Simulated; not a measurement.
# NaLiICl: what the fields show

Input

```
crystal:
  lattice:
    - [3.9296961174, 0.0, 0.0]
    - [0.0, 3.9296961174, 0.0]
    - [0.0, 0.0, 5.9232223595]
  atoms:
    - { symbol: Na, position: [0.5, 0.5, 0.4981435917] }
    - { symbol: Li, position: [0.0, 0.0, -0.1152244435] }
    - { symbol: I, position: [0.5, 0.5, 0.0006894651] }
    - { symbol: Cl, position: [0.0, 0.0, 0.5212930843] }
basis:
  ecutwfc: 520.0
kpoints:
  mp_grid: { grid: [6, 6, 4] }
hamiltonian:
  xc: pbesol
scf:
  occupations: { method: gaussian, width: 0.05 }
output:
  forces: true
  stress: true
  eigenvalues: true
  write_density: true
  write_potential: true
  elf: true
  volumetric_format: npy
```

Command:

```sh
dft run input.yaml --threads 1 --pin off --max-ram 2048MiB --backend cpu --events-out ev --progress --plain --runs-dir out
```

Below, planes, directions and counts refer to the conventional cell (a = 3.93 Å, b = 3.93 Å, c = 5.92 Å, α = 90.00°, β = 90.00°, γ = 90.00°).

Space group P4mm; a structure from a database of computed crystals, not necessarily the ambient phase; changed on purpose from its base cell (mode 1 frozen in at -0.700 Å, equal normal strain along x, y and z -0.0250); not relaxed (largest force 0.6 eV/Å); computed pressure about 3 GPa in this cell.

Method: DFT PBEsol, scalar-relativistic, plane waves, PAW.

The density is the valence pseudo-density of a PAW calculation; it isn't the true density close to the nuclei.

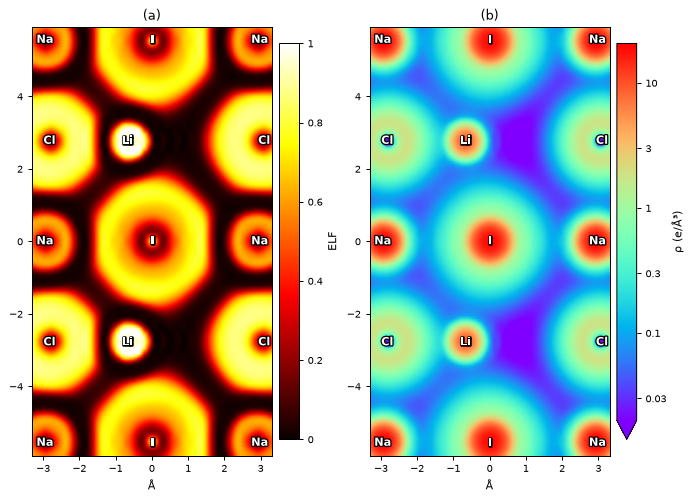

Figure 1. (a) electron localisation function; (b) valence charge density (pseudo) on the (11̄0) plane of the conventional cell.

Q: Interpret the plot.

A: Atoms in the plane: Na, Li, I and Cl.
Li–Cl (2.15 Å): ρ at the midpoint is about 0.49 e/Å³; the ELF peaks at about 0.90 in the valence shell of Cl, 0.9 Å from its nucleus, and falls to about 0 next to Li; an ionic contact with no shared pair.
Na–Cl (2.78 Å): the density is about 0.15 e/Å³ at the midpoint; the ELF peaks at about 0.85 in the valence shell of Cl, 0.8 Å from its nucleus, and is about 0.40 at the midpoint; a closed-shell, largely ionic contact.
Li–I (2.86 Å): ρ at the midpoint is about 0.23 e/Å³; the ELF peaks at about 0.80 in the valence shell of I, 1.3 Å from its nucleus, and falls to about 0 next to Li (an ionic contact with no shared pair).
Na–I (2.95 Å): ρ is about 0.2 e/Å³ halfway, with its minimum of 0.11 e/Å³ about 1.2 Å from Na; the ELF peaks at about 0.80 in the valence shell of I, 1.3 Å from its nucleus, and falls to about 0 next to Na; a largely ionic contact.
Between the atoms the lowest density in this plane is 0.01 e/Å³.
The features right at Na and Li lie inside the PAW spheres, where the map follows smoothed inner orbitals and isn't to be read closely.

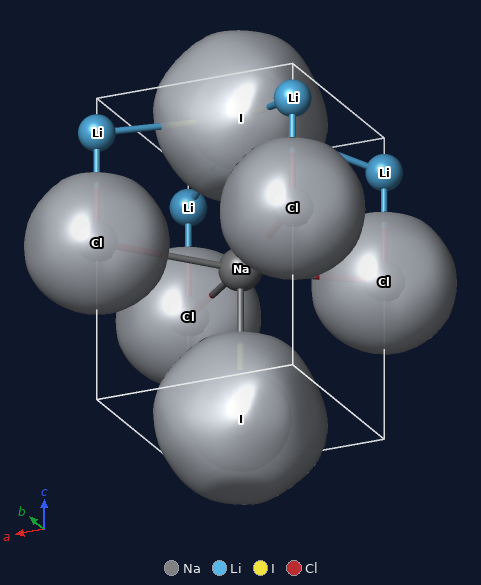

Figure 2. Isosurface of the electron localisation function at 0.65 (grey), seen at an oblique angle. Only the valence region is drawn (cores and ρ < 0.01 e/Å³ removed). Sticks mark near contacts.

Q: Where are the electrons localised?

A: At this value the surface marks out one region wrapped around Cl (its valence shell) and one region wrapped around I (its valence shell), counted in one cell of 4 atoms. Any copies at cell faces, edges or corners count once.

Q: Does the calculation give a band gap?

A: It is gapped, with a Kohn–Sham gap of 4.0 eV on the k-point mesh (the band edges may lie off the mesh, which would make the gap smaller).

Run time: the PBEsol single point behind this (4 atoms in its input) took 11 s on one thread of Intel Xeon Platinum 8375C (Ice Lake), with a peak memory of 0.43 GiB. The host was shared with other jobs. The program was a development build.
